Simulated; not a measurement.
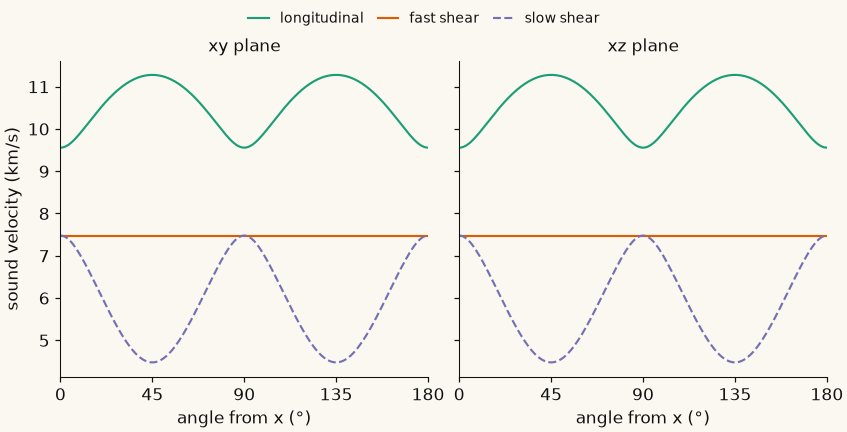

The figure shows the sound velocities against the direction of travel in the xy and xz planes, from the elastic constants and the density for AlN, space group F-43m (No. 216).

Starting cell:
```yaml
crystal:
  lattice:
    - [0.00000, 2.18399, 2.18399]
    - [2.18399, 0.00000, 2.18399]
    - [2.18399, 2.18399, 0.00000]
  atoms:
    - { symbol: Al, position: [0.00000, 0.00000, 0.00000] }
    - { symbol: N, position: [0.25000, 0.25000, 0.25000] }
```

Method: all-electron LAPW DFT, no spin polarisation; elastic constants in Voigt order on the axes of the given cell. Level: PBE.

k mesh 7×7×7; occupations Fermi–Dirac; smearing width 0.05 eV; potentials all electron LAPW, scalar relativistic; wave cutoff 403.6 eV; density cutoff 1615 eV; program settings basis error eV/atom 0.001.

### How fast does sound travel along the Cartesian axes?

Along x the longitudinal wave runs at 9.56 km/s and the transverse ones at 7.48 and 7.48 km/s, the same along y and z; along x + y they run at 11.28, 7.48 and 4.48 km/s (density 3.27 g/cm³).

Note: cell stressed by over 3 GPa.

Run time: the PBE elastic-constant run behind this (2 atoms in its input) took 82 s of wall time on one thread of Intel Xeon Platinum 8259CL (Skylake/Cascade Lake), with a peak memory of 0.36 GiB. The host was shared, and the program was a development build.
